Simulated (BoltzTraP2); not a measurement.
# ZnGaAsSe: S against the chemical potential

ZnGaAsSe (space group R3m, No. 160), a = 3.949 Å and c = 19.430 Å. Bands from the unnamed code with LDA, interpolated and summed by BoltzTraP2 with a constant relaxation time.

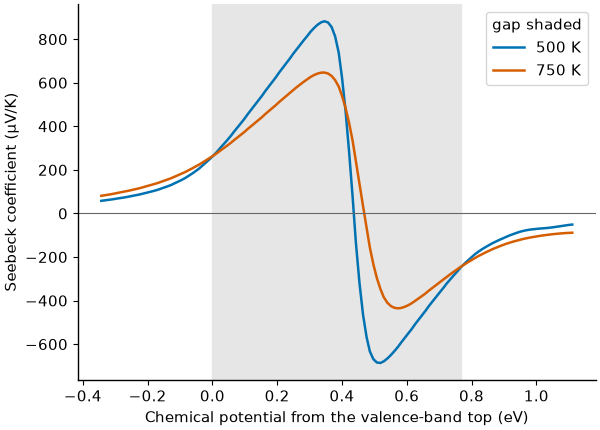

At 500 K S reaches 882 µV/K on the hole side of the gap and −686 µV/K on the electron side. It passes through zero at 0.44 eV, where the parts of holes and electrons cancel. The rule of Goldsmid and Sharp, E_g ≈ 2e|S|T at the largest |S|, gives 0.88 eV; the gap of these bands is 0.77 eV. The rule is rough where one side conducts better than the other, as here. LDA tends to make gaps too small, and the peaks with them. Spin–orbit coupling is left out; it would split the bands at the edges, which can change the curves for holes most. Whether ZnGaAsSe takes this structure at room conditions isn't tested here.

Unless a measurement is named, the values are calculated.

Measured cost of this study's runs, whether or not they are used above (LDA+D3(BJ), ZnGaAsSe, 4 atoms), all on 2 threads of AMD EPYC 9R45 (Zen 5), shared host:

| program | run | k-mesh | cutoff | dense mesh | wall time |
| --- | --- | --- | --- | --- | --- |
| unnamed code | SCF | 12×12×12 | 420 eV | – | 9.2 s |
| unnamed code | SCF, dense-mesh levels and bands, from a saved state | 12×12×12 | 420 eV | 18×18×18 | 26 s |
| BoltzTraP2 | BoltzTraP2 interpolation and integration | – | – | 18×18×18 | 5.3 s |
